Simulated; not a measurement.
Single-point calculation, with input and output: CH4AlLi

- system: CH4AlLi
- method: RHF-CCSD(T), frozen core/def2-TZVPP

The geometry comes from this level: PBE0-D4/def2-TZVP.

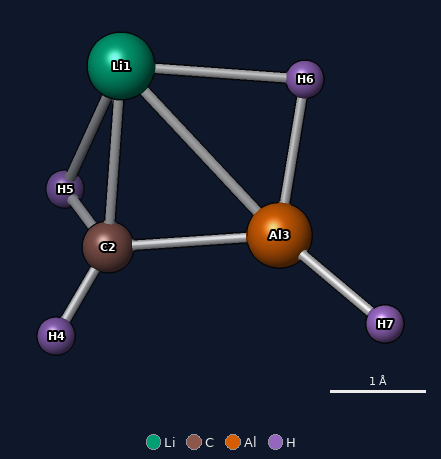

Fig. 1: The structure as given in the input (ball-and-stick view, seen at a tilt; atoms are numbered from 1 in the order of the input). Sticks mark near contacts. Bond lengths as drawn: Al–C 1.86 Å, Al–H 1.58 to 1.67 Å, Al–Li 2.45 Å, C–H 1.09 to 1.10 Å, C–Li 2.01 Å and H–Li 1.94 to 2.02 Å.

**Input file**
```yaml
crystal:
  periodic: [false, false, false]
  atoms:
    - {symbol: Li, position_ang: [-1.569155, 0.553871, 0.439846]}
    - {symbol: C, position_ang: [-0.343780, -0.523625, -0.734634]}
    - {symbol: Al, position_ang: [0.851646, 0.186624, 0.494211]}
    - {symbol: H, position_ang: [-0.167697, -1.474354, -1.232170]}
    - {symbol: H, position_ang: [-0.924478, 0.119687, -1.419959]}
    - {symbol: H, position_ang: [-0.008062, 1.425262, 1.204669]}
    - {symbol: H, position_ang: [2.161526, -0.287465, 1.248036]}
basis:
  gaussian: {orbitals: def2-TZVPP}
correlation: {method: ccsd_t}
```

Machine: 2 threads of Arm Neoverse V1, 23 GiB of memory available, shared host.

Launch command:
```bash
dft run in.yaml --threads 2 --pin off --events-out ev --progress --plain --max-ram 4352MiB
```

**What the program printed**
```
Functional definition: HF
  name "HF"
  cite "Fock, Z. Phys. 61, 126 (1930) doi:10.1007/BF01340294"
  parent pbe
  exchange = exact_x
  correlation = 0
887 factors; integrals over basis functions are off by at most 8.6e-4 eV
mean field evaluation 1: about -7874.8331 eV, gradient 3.9e1 eV
mean field evaluation 2: about -7874.8362 eV, gradient 3.9e1 eV
mean field evaluation 4: about -7878.9408 eV, gradient 2.7e0 eV
mean field evaluation 8: about -7878.9877 eV, gradient 1.9e-1 eV
mean field evaluation 16: about -7878.9820 eV, gradient 5.1e-1 eV
mean field -7878.98806447 eV, -289.5474707995 hartree, gradient 4.1e-6 eV, S^2 0.000000; 0 other end points of the search recorded, 0 dependent functions left out
6 core orbitals not correlated: weight in the atoms' cores, before any rotation towards them, 1.000 or more for the frozen orbitals, at most 0.000 for the correlated occupied ones
reference -7878.98806447 eV, -289.5474707995 hartree; 7, 7 occupied and 135, 135 virtual orbitals, 887 factors
second order -8.58795933 eV of doubles, -0.00000000 eV of singles
cycle   1  -9.14159052 eV  change   -5.5e-1 eV  update   7.1e-2
cycle   2  -9.41556449 eV  change   -2.7e-1 eV  update   2.4e-2
cycle   3  -9.46721651 eV  change   -5.2e-2 eV  update   1.2e-2
cycle   4  -9.46316034 eV  change    4.1e-3 eV  update   4.4e-3
cycle   5  -9.46281667 eV  change    3.4e-4 eV  update   2.5e-3
cycle   6  -9.46313580 eV  change   -3.2e-4 eV  update   8.7e-4
cycle   7  -9.46309417 eV  change    4.2e-5 eV  update   3.0e-4
cycle   8  -9.46312515 eV  change   -3.1e-5 eV  update   1.2e-4
cycle   9  -9.46311962 eV  change    5.5e-6 eV  update   3.1e-5
cycle  10  -9.46310883 eV  change    1.1e-5 eV  update   1.1e-5
```

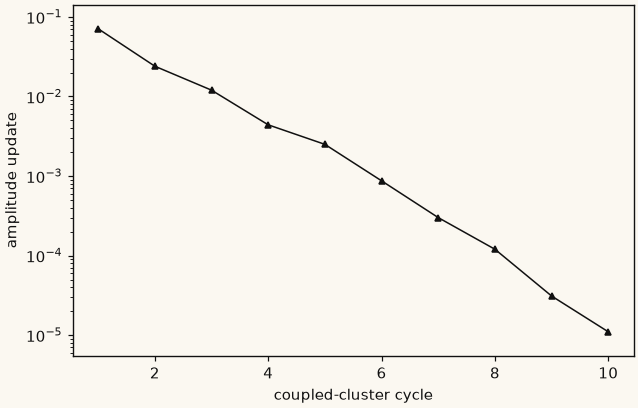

Fig. 2: Convergence of the coupled-cluster equations: amplitude update against the coupled-cluster cycle. The residual falls at every step.

```
perturbative correction -0.34863868 eV, -0.0128122350 hartree
Total energy: -7888.79981198 eV, -289.9080458698 hartree
```

**Key numbers**

```json
{"quantity": "outcome", "value": "converged"}
{"quantity": "total energy", "value": "−7888.7998 eV"}
{"quantity": "mean-field energy", "value": "−7878.9881 eV"}
{"quantity": "CCSD correlation", "value": "−9.4631 eV"}
{"quantity": "(T) correction", "value": "−0.3486 eV"}
{"quantity": "T1 diagnostic", "value": "0.013"}
{"quantity": "SCF solution under orbital rotations", "value": "stable"}
{"quantity": "wall time", "value": "10 s (CPU time 20 s)"}
{"quantity": "peak memory", "value": "0.89 GiB"}
```
